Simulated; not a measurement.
# Single-point calculation of MgTe (charge +0.1)

- system: MgTe (F-43m, 2 atoms in the cell, total charge +0.1)
- method: DFT PBE, scalar-relativistic, plane waves, PAW, no spin polarisation

The structure derives from a Materials Project entry.

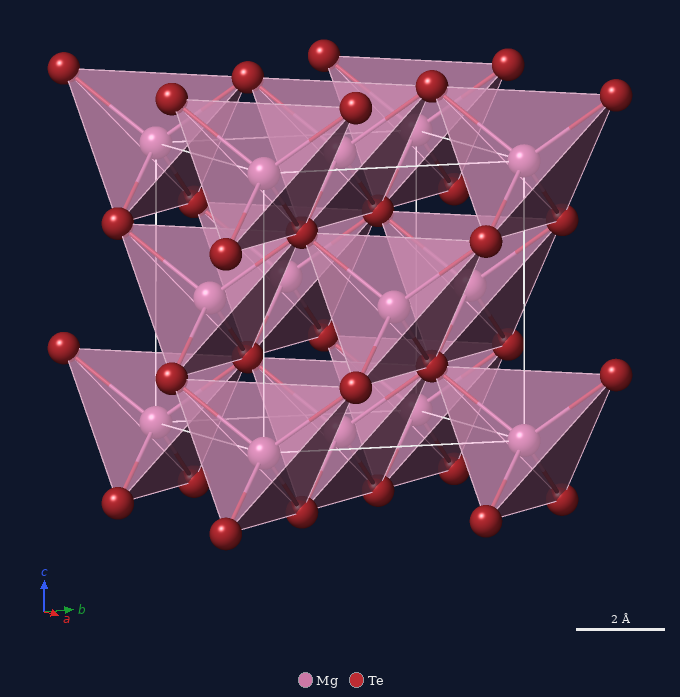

*The structure as given in the input (polyhedral view of the cell 4 times as large as that of the calculation, set on its symmetry axes, seen slightly off an axis; polyhedra are completed across the faces of the cell).*

## Input
```yaml
crystal:
  lattice:
    - [0.0, 3.2319988239, 3.2319988239]
    - [3.2319988239, 0.0, 3.2319988239]
    - [3.2319988239, 3.2319988239, 0.0]
  atoms:
    - { symbol: Mg, position: [0.0, 0.0, 0.0] }
    - { symbol: Te, position: [0.75, 0.75, 0.75] }
total_charge: 0.1
basis:
  ecutwfc: 420
  fft_grid_basis: typed
kpoints:
  mp_grid: { grid: [8, 8, 8] }
hamiltonian:
  xc: pbe
scf:
  occupations: { method: gaussian, width: 0.05 }
output:
  forces: true
  stress: true
  eigenvalues: true
  bader: true
  write_density: true
  volumetric_format: npy
```

Launch command:
```bash
dft run input.yaml --threads 1 --pin off --max-ram 2560MiB --backend cpu --events-out ev --progress --plain --runs-dir out
```

## What the program printed
```
Engine: dft, aarch64-unknown-linux-gnu
Pseudopotentials: kind: paw
Pseudopotential: Mg, paw, valence charge 10, recommended cutoff 420 eV (normal), Mg.paw
Pseudopotential: Te, paw, valence charge 16, recommended cutoff 420 eV (normal), Te.paw
Functional definition: PBE
  parameter kappa = 0.804
  parameter beta = 0.06672455060314922
  exchange = pbe_x(kappa = kappa, mu = beta*pi^2/3)
  correlation = pbe_c(beta = beta)
Crystal: 2 atoms, lattice volume = 67.522 Å³
Basis set: ecut = 420 eV, 1363 PW (Γ), exchange–correlation on 64×64×64 points (8 copies of the dense FFT grid, shifted against one another)
Bands: 17, of which v1, the nominal top of the filled ones, is band 13 counted from 1 (12 counted from 0)
Symmetry: 24 space group operations
Space group: F-43m (ITA 216), of the structure as read, at distance tolerance 4.1e-5 Å
k-points: 29 of 512 (time reversal used)
Non-local potential: Mg, projectors of the file, l = 0: 3, l = 1: 2, l = 2: 1
Non-local potential: Te, projectors of the file, l = 0: 2, l = 1: 2, l = 2: 2, l = 3: 2
PAW form: soft (Blöchl's): semilocal exchange-correlation on the pseudo side does not see the compensation charge
PAW one-centre angular grid: Mg, 110 points (default); XC on 64 Gauss nodes
PAW one-centre angular grid: Te, 590 points (default); XC on 64 Gauss nodes
Initial density: superposition of atomic densities (neutral atoms scaled as one to the charged cell's electrons: chi_scale 0, normalization atom), corrected by the library's trained network
Initial wavefunctions: pseudopotential atomic-orbital guess
Functional: x = pbe(κ = 0.804, μ = 0.2195149727645171), c = pbe(β = 0.06672455060314922)
SCF iter   1: F=—  HF=-8905.965119 eV  |F-HF|=—  |Δ(HF+E_count)|=         —  Δρ=8.31e-3  dr2=3.73e-2  ethr=1.77e-3  ⟨swp⟩=6.0  Hψ=2705  notcnv=0
preconditioner: auto → none  [insulator: Δε(μ)=0.139 eV  Ē_g=9.184 eV  σ=0.050 eV  W_gap=0.77  n_scr=14 (ndim 8)  ℏωp=12.7 eV  f_vac=0.114  D(μ)=0.85/eV (n_scr^D=0)  ε∞_Penn≈2.9]
SCF iter   2: F=—  HF=-8905.944970 eV  |F-HF|=—  |Δ(HF+E_count)|=   2.01e-2  Δρ=2.26e-3  dr2=3.03e-3  ethr=1.44e-4  ⟨swp⟩=2.1  Hψ=1156  notcnv=0
SCF iter   3: F=—  HF=-8905.943453 eV  |F-HF|=—  |Δ(HF+E_count)|=   1.52e-3  Δρ=6.90e-4  dr2=2.94e-4  ethr=1.17e-5  ⟨swp⟩=2.7  Hψ=964  notcnv=0
SCF iter   4: F=—  HF=-8905.943360 eV  |F-HF|=—  |Δ(HF+E_count)|=   9.27e-5  Δρ=1.06e-4  dr2=7.40e-6  ethr=1.14e-6  ⟨swp⟩=2.0  Hψ=861  notcnv=0
SCF iter   5: F=—  HF=-8905.943354 eV  |F-HF|=—  |Δ(HF+E_count)|=   6.11e-6  Δρ=1.20e-5  dr2=1.24e-7  ethr=2.86e-8  ⟨swp⟩=2.0  Hψ=867  notcnv=0
SCF iter   6: F=-8905.943355 eV  HF=-8905.943355 eV  |F-HF|=7.41e-9  |Δ(HF+E_count)|=   2.65e-7  Δρ=2.30e-6  dr2=2.32e-9  ethr=3.86e-10  ⟨swp⟩=6.7  Hψ=2263  notcnv=0
SCF 1 converged in 6 iterations: F = -8905.943355 eV  dr2 = 2.32e-9
  greatest PAW one-centre occupation: 1.000 electrons in one spin orbital (limit 2), on the Mg atom at site 0 (counted from 0), in its partial waves of l = 0
```

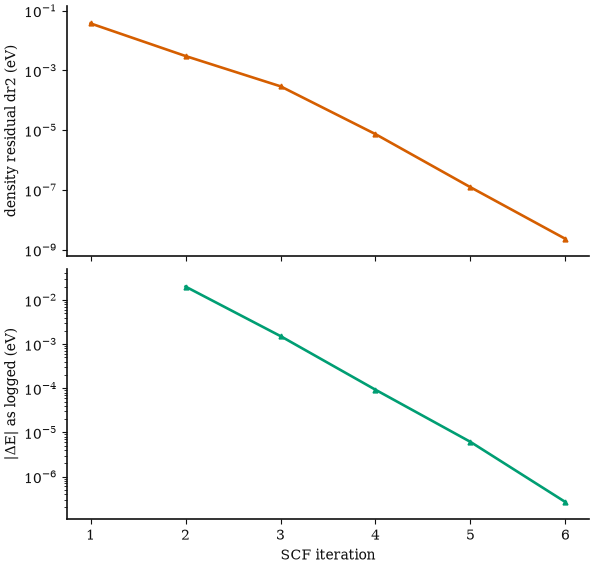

*Convergence of the self-consistent field: density residual dr2 and size of the energy change against the SCF iteration.*

The residual falls at every step.

```
SCF converged after 6 iterations
Free energy (F): -8905.943355 eV
Harris-Foulkes:  -8905.943355 eV  (|F-HF|=7.41e-9)
Internal energy: -8905.942290 eV  (E = F + TS)
E sigma→0 (E₀):  -8905.942822 eV
Entropy (-TS):   -0.001065 eV (-0.533 meV/atom)
Fermi energy:    4.164819 eV
--- Per-component energies (eV) ---
  E_band       = -669.608619
  E_kinetic    = 255.376402
  E_local      = -3309.753300  (includes V_loc(G=0)·N_el)
  E_nonlocal   = -214.231354
  E_hartree    = 1574.593636
  E_xc         = -152.315340
  E_vxc        = -140.294797  (∫ρ·V_xc dr)
  E_paw        = -4955.767896  (= ΣΔE_a)
  E_vpaw       = -409.892501  (= ΣTr[D̂ρ^β])
  E_aug_tail   = -0.000212  (compensation charges beyond the density's cutoff)
  E_ewald      = -2103.844226
  E_smearing   = -0.001065  (= −TS)
  E_closure    = 0.000000  (closes the sum)
  E_deformation_potential = 1.038416  (in the stress; not in F)
  Σ components = -8905.943355   (vs F -8905.943355, Δ=0.00e0)
--- Forces (eV/Å), atoms counted from 1 ---
  atom   1  Mg    -0.00000000     0.00000000     0.00000000
  atom   2  Te     0.00000000     0.00000000     0.00000000
  max |Σ_I F_I| component: 1.47e-16 eV/Å
--- Stress (GPa, compression-positive) ---
        0.955955      -0.000000      -0.000000
        0.000000       0.955955       0.000000
       -0.000000       0.000000       0.955955
  P = ⅓ Tr σ = 0.9560 GPa (9.560 kbar)
--- Band table (eV; the first three rows and the last of 29) ---
  k-point 0: bands = ["-70.7612", "-37.5163", "-37.5163", "-37.5163", "-30.8693", "-30.8693", "-30.8693", "-30.8614", "-30.8614", "-5.9226", "4.2680", "4.2680", "4.2680", "6.7492", "9.8004", "9.8004", "9.8004"]
  k-point 1: bands = ["-70.7612", "-37.5163", "-37.5163", "-37.5163", "-30.8693", "-30.8692", "-30.8692", "-30.8614", "-30.8614", "-5.8491", "3.5080", "4.1988", "4.1988", "7.3861", "9.7408", "9.9681", "9.9681"]
  k-point 2: bands = ["-70.7612", "-37.5164", "-37.5163", "-37.5163", "-30.8694", "-30.8691", "-30.8691", "-30.8614", "-30.8614", "-5.6583", "2.3279", "4.0461", "4.0461", "7.7794", "10.1332", "10.1333", "10.4190"]
  k-point 28: bands = ["-70.7612", "-37.5164", "-37.5164", "-37.5163", "-30.8695", "-30.8691", "-30.8686", "-30.8614", "-30.8612", "-5.1432", "1.6184", "2.4308", "2.8571", "8.9243", "9.9375", "10.5324", "10.7421"]
--- Bader charges: 2 sites ---
  site symbol  charge [e]  shift [e]
     0     Mg      1.5423     0.0005
     1     Te     -1.4423     0.0005
  estimated error of the sums over rays = 2.5e-4 e
```

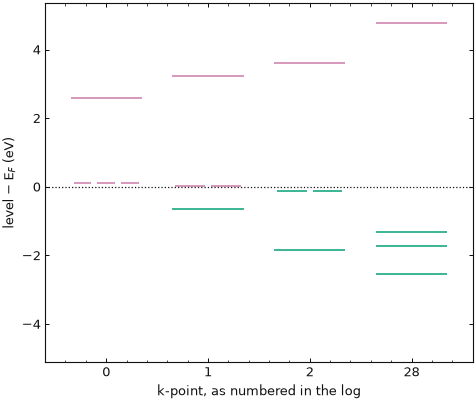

*Kohn–Sham levels near the Fermi level (dotted) at the few k-points that the log prints; levels within 0.02 eV of each other stand side by side.*

The system is metallic on the full mesh.

## Key numbers

```json
{"quantity": "outcome", "value": "converged"}
{"quantity": "space group (tolerance 0.01 Å)", "value": "F-43m (216)"}
{"quantity": "electrons treated", "value": "25.900"}
{"quantity": "free energy", "value": "−8905.9434 eV"}
{"quantity": "Fermi energy", "value": "4.165 eV"}
{"quantity": "gap on the k-point mesh", "value": "none (metallic)"}
{"quantity": "pressure", "value": "0.96 GPa"}
{"quantity": "largest force (length of the vector)", "value": "under 0.001 eV/Å"}
{"quantity": "hardware", "value": "1 thread of Arm Neoverse V1, 24 GiB of memory available, shared host"}
{"quantity": "wall time", "value": "19 s"}
{"quantity": "peak memory", "value": "0.33 GiB"}
```
